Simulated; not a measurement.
## Single-point calculation, with input and output: Ga₂Os

The run: single-point calculation of Ga₂Os (6 atoms in the cell). Method and program: DFT r2SCAN, scalar-relativistic, plane waves, PAW, no spin polarisation.

The structure derives from an entry of the Crystallography Open Database. It belongs to a series of runs on one base structure; here: the database's cell and atoms. Figures and captions count atoms from 1; the log counts them from 0 in places.

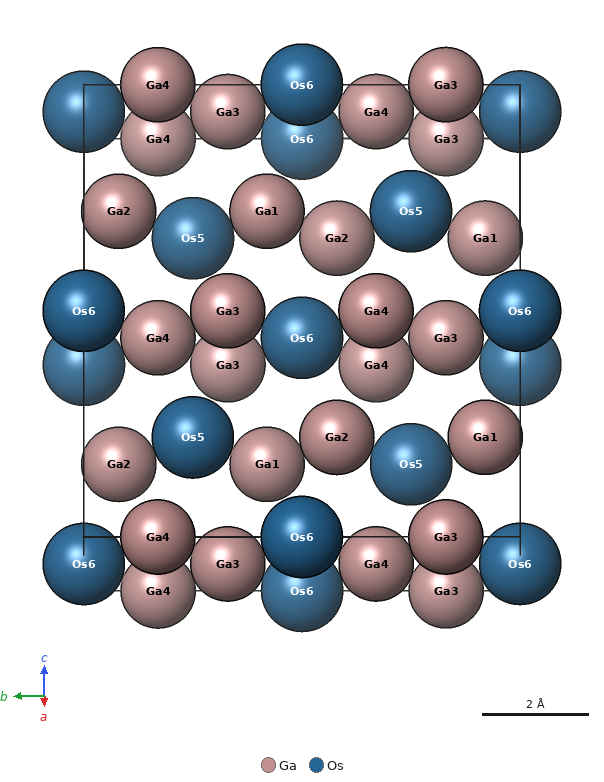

**Figure 1.** The input geometry (spheres-only view of the cell 4 times as large as that of the calculation, set on its symmetry axes, seen at an oblique angle; atoms are numbered from 1 in the order of the input). An atom can appear more than once, as a periodic image.

**Input file**
```yaml
crystal:
  lattice:
    - [0.0, 4.121, 4.3735]
    - [2.37, 0.0, 4.3735]
    - [2.37, 4.121, 0.0]
  atoms:
    - { symbol: Ga, position: [0.08, 0.42, 0.08] }
    - { symbol: Ga, position: [0.42, 0.08, 0.42] }
    - { symbol: Ga, position: [0.17, 0.83, 0.17] }
    - { symbol: Ga, position: [0.83, 0.17, 0.83] }
    - { symbol: Os, position: [0.75, 0.75, 0.75] }
    - { symbol: Os, position: [0.5, 0.5, 0.5] }
basis:
  ecutwfc: 500
kpoints:
  mp_grid: { grid: [8, 8, 8] }
hamiltonian:
  xc: r2scan
scf:
  occupations: { method: gaussian, width: 0.02 }
output:
  forces: true
  stress: true
  eigenvalues: true
  populations: true
  write_density: true
  write_potential: true
  elf: true
  volumetric_format: npy
```

Machine: 1 thread of AMD EPYC (Zen 5), 16 GiB of memory available, shared host.

Run as:
```bash
dft run input.yaml --threads 1 --pin off --max-ram 2560MiB --backend cpu --events-out ev --progress --plain --runs-dir out
```

**The program's output**
```
Engine: dft, x86_64-unknown-linux-gnu
Pseudopotentials: kind: paw
Pseudopotential: Ga, paw, valence charge 13, recommended cutoff 500 eV (meta_gga), Ga.paw
Pseudopotential: Os, paw, valence charge 16, recommended cutoff 500 eV (meta_gga), Os.paw
Functional definition: r2SCAN
  parameter k0 = 0.174
  parameter k1 = 0.065
  parameter a1 = 4.9479
  exchange = r2scan_x(k0 = k0, k1 = k1, a1 = a1)
  correlation = r2scan_c
Crystal: 6 atoms, lattice volume = 85.430 Å³
Basis set: ecut = 500 eV, 2141 PW (Γ), exchange–correlation on 180×160×144 points (64 copies of the dense FFT grid, shifted against one another)
Bands: 51, of which v1, the nominal top of the filled ones, is band 42 counted from 1 (41 counted from 0)
Symmetry: 8 space group operations
Space group: Fddd (ITA 70), of the structure as read, at distance tolerance 4.4e-5 Å
k-points: 95 of 512
Non-local potential: Ga, projectors of the file, l = 0: 2, l = 1: 2, l = 2: 3, l = 3: 1
Non-local potential: Os, projectors of the file, l = 0: 3, l = 1: 2, l = 2: 2, l = 3: 1
PAW form: soft (Blöchl's): semilocal exchange-correlation on the pseudo side does not see the compensation charge
PAW frozen core: Ga, regenerated for the run's functional (the file was generated under x = pbe(κ = 0.804, μ = 0.2195149727645171), c = pbe(β = 0.06672455060314922))
PAW frozen core: Os, regenerated for the run's functional (the file was generated under x = pbe(κ = 0.804, μ = 0.2195149727645171), c = pbe(β = 0.06672455060314922))
PAW one-centre angular grid: Ga, 590 points (default); XC on 160 Gauss nodes
PAW one-centre angular grid: Os, 590 points (default); XC on 160 Gauss nodes
Initial density: superposition of atomic densities (neutral atoms: chi_scale 0, normalization atom), corrected by the library's trained network
Initial wavefunctions: pseudopotential atomic-orbital guess
Functional: x = r2scan, c = r2scan; τ floored in thin density (d = 2e-4 eV/Å³)
SCF iter   1: F=—  HF=-37957.467188 eV  |F-HF|=—  |Δ(HF+E_count)|=         —  Δρ=1.33e-2  dr2=9.86e-2  dr2_τ=6.99e-2  ethr=1.77e-3  ⟨swp⟩=6.3  Hψ=16945  notcnv=0  defer=1
preconditioner: auto → Resta (q_TF=auto, 2.721 Å⁻¹)  ε∞=5.8  [insulator: Δε(μ)=0.689 eV  Ē_g=15.106 eV  σ=0.020 eV  W_gap=1.00  n_scr=26 (ndim 8)  ℏωp=33.1 eV  f_vac=0.000  D(μ)=0.00/eV (n_scr^D=0)  ε∞_Penn≈5.8]
SCF iter   2: F=—  HF=-37957.530483 eV  |F-HF|=—  |Δ(HF+E_count)|=   6.33e-2  Δρ=4.14e-3  dr2=6.39e-3  dr2_τ=2.78e-3  ethr=1.17e-4  ⟨swp⟩=2.0  Hψ=9411  notcnv=0  defer=279
SCF iter   3: F=—  HF=-37957.533722 eV  |F-HF|=—  |Δ(HF+E_count)|=   3.24e-3  Δρ=2.58e-3  dr2=2.34e-3  dr2_τ=7.46e-5  ethr=7.60e-6  ⟨swp⟩=2.1  Hψ=8450  notcnv=0  defer=279
SCF iter   4: F=—  HF=-37957.534571 eV  |F-HF|=—  |Δ(HF+E_count)|=   8.50e-4  Δρ=6.00e-4  dr2=3.54e-4  dr2_τ=1.54e-4  ethr=2.79e-6  ⟨swp⟩=2.0  Hψ=8372  notcnv=0  defer=279
SCF iter   5: F=—  HF=-37957.534632 eV  |F-HF|=—  |Δ(HF+E_count)|=   6.10e-5  Δρ=2.51e-4  dr2=3.49e-5  dr2_τ=1.29e-6  ethr=4.21e-7  ⟨swp⟩=2.0  Hψ=7796  notcnv=0  defer=279
SCF iter   6: F=—  HF=-37957.534680 eV  |F-HF|=—  |Δ(HF+E_count)|=   4.78e-5  Δρ=7.52e-5  dr2=7.21e-6  dr2_τ=2.64e-7  ethr=4.16e-8  ⟨swp⟩=2.0  Hψ=8011  notcnv=0  defer=279
SCF iter   7: F=-37957.534684 eV  HF=-37957.534684 eV  |F-HF|=1.75e-7  |Δ(HF+E_count)|=   3.91e-6  Δρ=1.21e-5  dr2=7.69e-8  dr2_τ=6.45e-9  ethr=1.19e-10  ⟨swp⟩=11.5  Hψ=38093  notcnv=0
SCF 1 converged in 7 iterations: F = -37957.534684 eV  dr2 = 7.69e-8
  greatest PAW one-centre occupation: 1.000 electrons in one spin orbital (limit 2), on the Os atom at site 5 (counted from 0), in its partial waves of l = 0
```

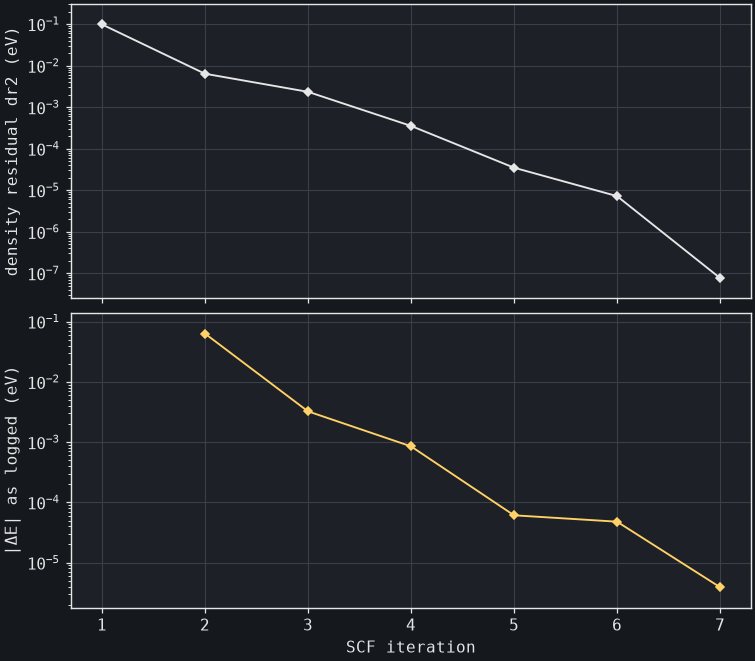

**Figure 2.** Convergence of the self-consistent field: density residual dr2 and size of the energy change against the SCF iteration. The residual falls at every step.

```
SCF converged after 7 iterations
Free energy (F): -37957.534684 eV
Harris-Foulkes:  -37957.534684 eV  (|F-HF|=1.75e-7)
Internal energy: -37957.534684 eV  (E = F + TS)
E sigma→0 (E₀):  -37957.534684 eV
Fermi energy:    17.586814 eV
--- Per-component energies (eV) ---
  E_band       = -192.393265
  E_kinetic    = 1599.228075
  E_local      = -8029.903739  (includes V_loc(G=0)·N_el)
  E_nonlocal   = 1704.902607
  E_hartree    = 3746.051433
  E_xc         = -759.343757
  E_vxc        = -873.181953  (∫ρ·V_xc dr)
  E_paw        = -26095.221460  (= ΣΔE_a)
  E_vpaw       = -2135.751723  (= ΣTr[D̂ρ^β])
  E_aug_tail   = -0.000466  (compensation charges beyond the density's cutoff)
  E_vtau       = 50.212133  (kinetic-family band-sum trace: ∫τ·v_τ [+ j·A + Jᵃ·Aᵃ] dr)
  E_ewald      = -10119.865073
  E_core_change = -3.382305  (= ΣΔE_core)
  E_smearing   = -0.000000  (= −TS)
  E_closure    = -0.000000  (closes the sum)
  Σ components = -37957.534684   (vs F -37957.534684, Δ=0.00e0)
--- Forces (eV/Å), atoms counted from 1 ---
  atom   1  Ga     0.00000000     0.16630936     0.00000000
  atom   2  Ga     0.00000000    -0.16630936     0.00000000
  atom   3  Ga     0.00000000    -0.16630936     0.00000000
  atom   4  Ga     0.00000000     0.16630936     0.00000000
  atom   5  Os    -0.00000000     0.00000000     0.00000000
  atom   6  Os     0.00000000     0.00000000     0.00000000
  max |Σ_I F_I| component: 6.94e-18 eV/Å
--- Stress (GPa, compression-positive) ---
       -1.551433       0.000000       0.000000
        0.000000      -0.601716       0.000000
        0.000000       0.000000      -2.316275
  P = ⅓ Tr σ = -1.4898 GPa (-14.898 kbar)
--- Band table (eV; the first three rows and the last of 95) ---
  k-point 0: bands = ["-70.3756", "-70.3693", "-29.3606", "-29.2784", "-29.2478", "-29.2001", "-29.1889", "-29.1769", "1.6129", "1.6367", "1.7109", "1.7605", "1.8259", "1.8392", "1.8536", "1.8937", "1.8972", "1.9201", "1.9223", "1.9397", "1.9500", "1.9721", "1.9762", "1.9779", "2.0070", "2.0770", "2.1183", "2.2309", "4.3291", "10.0200", "12.3901", "12.3960", "12.5524", "12.8586", "13.3249", "13.8376", "13.9617", "14.0574", "15.3353", "15.4728", "16.5963", "17.1644", "19.4259", "20.5418", "20.6036", "20.8020", "20.9532", "21.0655", "21.1301", "21.1805", "21.2383"]
  k-point 1: bands = ["-70.3754", "-70.3695", "-29.3590", "-29.2834", "-29.2441", "-29.2006", "-29.1890", "-29.1774", "1.6138", "1.6529", "1.6824", "1.7803", "1.7917", "1.8117", "1.8662", "1.8715", "1.8873", "1.8974", "1.9163", "1.9498", "1.9656", "1.9802", "2.0070", "2.0078", "2.0306", "2.0769", "2.1136", "2.2210", "4.5339", "10.0057", "11.4152", "11.9156", "12.5838", "13.6240", "13.7890", "13.8930", "13.9547", "14.3485", "15.0437", "15.5440", "16.4066", "16.5254", "19.2861", "19.5882", "19.8972", "20.3217", "21.1198", "21.2073", "22.0331", "22.3142", "23.0255"]
  k-point 2: bands = ["-70.3750", "-70.3700", "-29.3548", "-29.2935", "-29.2378", "-29.2011", "-29.1895", "-29.1785", "1.6157", "1.6636", "1.6868", "1.7209", "1.7609", "1.7896", "1.8230", "1.8393", "1.8943", "1.9135", "1.9330", "1.9623", "1.9777", "2.0079", "2.0168", "2.0436", "2.0784", "2.0921", "2.1089", "2.1984", "5.1430", "9.8778", "10.2408", "11.6200", "12.5480", "13.1249", "13.6117", "14.1732", "14.4986", "15.0110", "15.1167", "15.5421", "15.6684", "16.4338", "18.5614", "19.1902", "19.4735", "20.2147", "21.3426", "21.4166", "22.9935", "23.3274", "24.2244"]
  k-point 94: bands = ["-70.3725", "-70.3725", "-29.3214", "-29.3214", "-29.2306", "-29.2306", "-29.1766", "-29.1766", "1.6174", "1.6174", "1.7572", "1.7572", "1.8028", "1.8028", "1.8596", "1.8596", "1.9030", "1.9030", "1.9107", "1.9107", "1.9970", "1.9970", "2.0537", "2.0537", "2.0541", "2.0541", "2.1534", "2.1534", "6.5995", "6.5995", "11.5495", "11.5495", "13.2707", "13.2707", "13.4842", "13.4842", "14.2550", "14.2550", "15.7311", "15.7311", "16.1072", "16.1072", "20.1627", "20.1627", "20.5600", "20.5600", "21.0676", "21.0676", "23.3549", "23.3549", "23.5011"]
--- Löwdin populations: 6 sites ---
  site symbol       q [e]
     0     Ga     13.1511
     1     Ga     13.1511
     2     Ga     13.1511
     3     Ga     13.1511
     4     Os     15.5871
     5     Os     15.5871
  spilling = 0.002635 (of n_electrons = 84.000000)
```

**File populations.tsv**
```
# site	symbol	l	j	q
# orbitals = lowdin
# n_electrons = 84.000000
# spilling = 0.002635
0	Ga	0_4S	-	1.009978
0	Ga	1_4P	-	2.157879
0	Ga	2_3D	-	9.983289
1	Ga	0_4S	-	1.009978
1	Ga	1_4P	-	2.157879
1	Ga	2_3D	-	9.983289
2	Ga	0_4S	-	1.009978
2	Ga	1_4P	-	2.157879
2	Ga	2_3D	-	9.983289
3	Ga	0_4S	-	1.009978
3	Ga	1_4P	-	2.157879
3	Ga	2_3D	-	9.983289
4	Os	0_5S	-	1.961111
4	Os	0_6S	-	0.427924
4	Os	1_5P	-	5.982507
4	Os	2_5D	-	7.215510
5	Os	0_5S	-	1.961111
5	Os	0_6S	-	0.427924
5	Os	1_5P	-	5.982507
5	Os	2_5D	-	7.215510
```

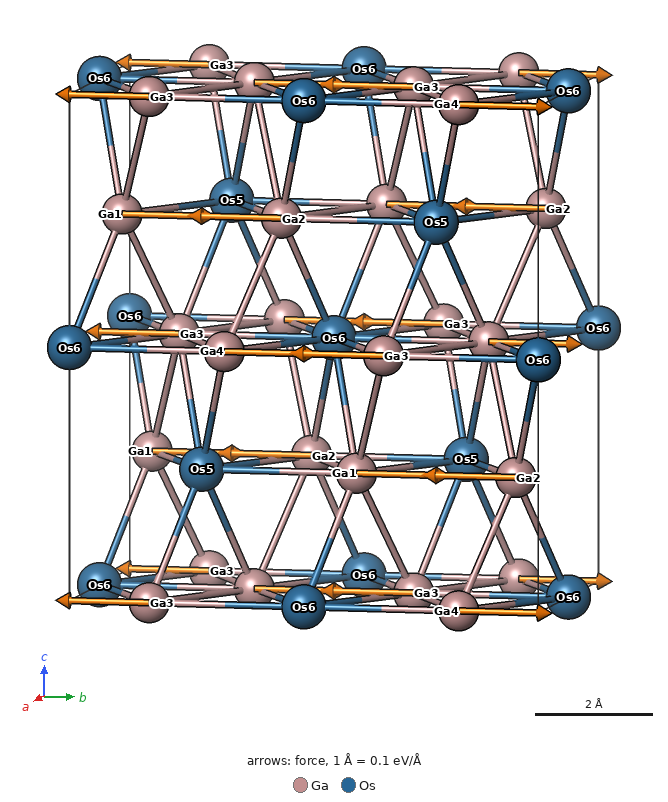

**Figure 3.** Forces on the atoms as orange arrows (ball-and-stick view of the cell 4 times as large as that of the calculation, set on its symmetry axes, seen slightly off an axis; atoms are numbered from 1 in the order of the input). The largest act on all 4 Ga atoms (0.17 eV/Å). The geometry is not a stationary point of this energy.

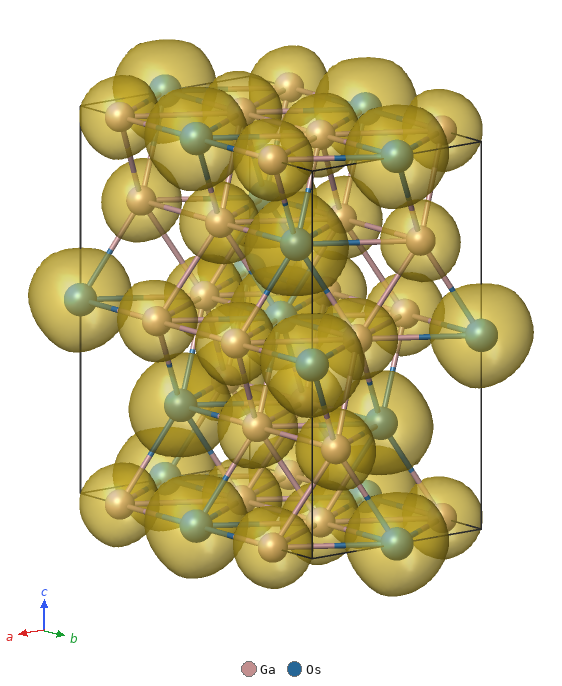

**Figure 4.** Isosurface of the valence pseudo-density at 0.5 e/Å³ (yellow), seen at an oblique angle. Sticks mark near contacts. The outline is the cell set on symmetry axes. At this value the density breaks into separate islands; it holds about 80 % of the electrons treated as valence (semicore included). It is pinched off along the Ga–Os (2.57 Å), Ga–Ga (2.60 Å), Ga–Ga (2.71 Å) and Ga–Os (2.72 Å) contacts. On the grid the lowest density along these lines, outside the cores, is 0.42 e/Å³ (Ga–Os, 2.57 Å), 0.3 e/Å³ (Ga–Ga, 2.60 Å), 0.24 e/Å³ (Ga–Ga, 2.71 Å) and 0.33 e/Å³ (Ga–Os, 2.72 Å). In a PAW calculation such maps are meaningful between the atoms, not at the nuclei.

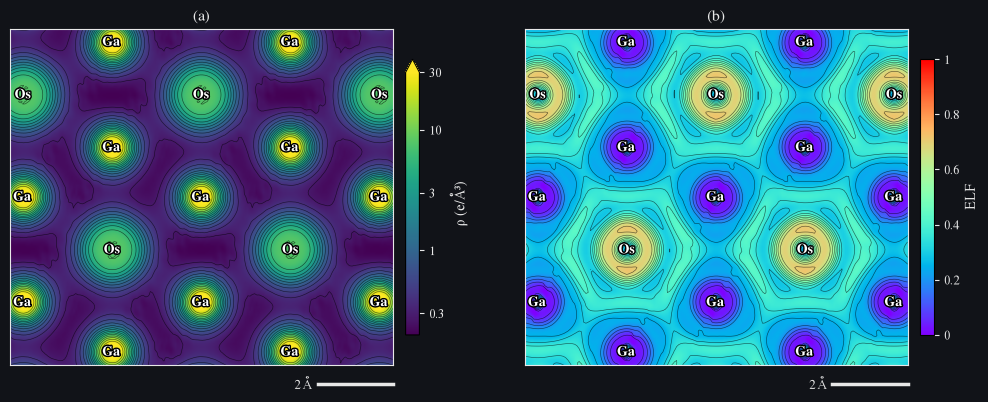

**Figure 5.** (a) valence charge density (pseudo); (b) electron localisation function on the (001) plane of the conventional cell. Ga–Ga (2.71 Å): the density is about 0.23 e/Å³ at the midpoint; the ELF is about 0.30 at the midpoint. Ga–Os (2.72 Å): ρ is about 0.35 e/Å³ halfway; the ELF is about 0.40 at the midpoint. Ga–Ga (2.80 Å): the density is about 0.2 e/Å³ at the midpoint; the ELF is about 0.25 at the midpoint. Away from the nuclei the density in this plane falls to 0.2 e/Å³ at its lowest. The strong features right at Os lie inside the PAW spheres (semicore, d or f shells) and say nothing about bonding.

**Summary**

- outcome: converged
- space group (tolerance 0.01 Å): Fddd (70)
- electrons treated: 84
- free energy: −37957.5347 eV
- Fermi energy: 17.587 eV
- gap on the k-point mesh: 0.85 eV
- pressure: −1.49 GPa
- largest force (length of the vector): 0.166 eV/Å
- wall time: 20 s
- peak memory: 0.91 GiB

**Remarks**

Spin–orbit coupling is left out, which matters for Os.
